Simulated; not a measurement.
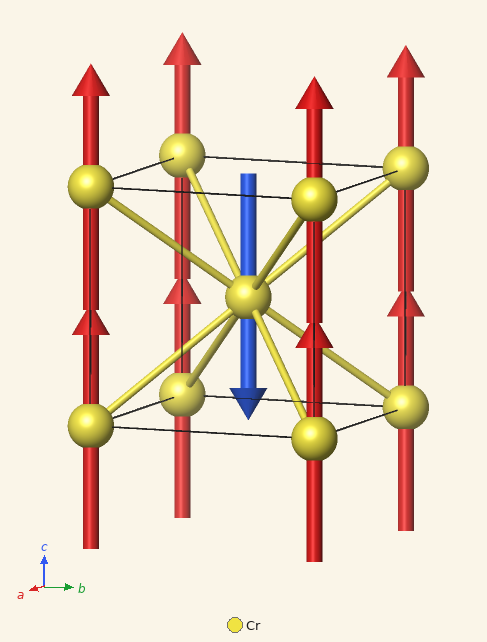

View slightly off an axis, drawn as a ball-and-stick model. The edges of the simulation cell are marked. Arrows are the site magnetic moments above 0.25 μB; longer means larger, and red and blue are up and down (without spin-orbit coupling the axis itself is arbitrary).

This is the state reached for Cr. Level of theory: DFT, PBE0, plane waves (420 eV) with PAW, scalar-relativistic. Settings were a 6×6×6 k-point grid, Fermi-Dirac smearing of 0.1 eV, collinear spins.

**Which kind of magnetic order is this?**

Antiferromagnetic (within this cell). Site moments: 1 Cr +2.6 μB and 1 Cr −2.6 μB. The net spin moment of the whole cell is 0.0 μB.

The starting point was a structure as deposited in the Crystallography Open Database. Earlier steps of the study may have refined or changed the cell and positions. It went into a calculation with the program.

Time and hardware: the run behind this (2 atoms in its input) took 18 s (wall time) on 4 threads (processor not recorded). The program was a development build.
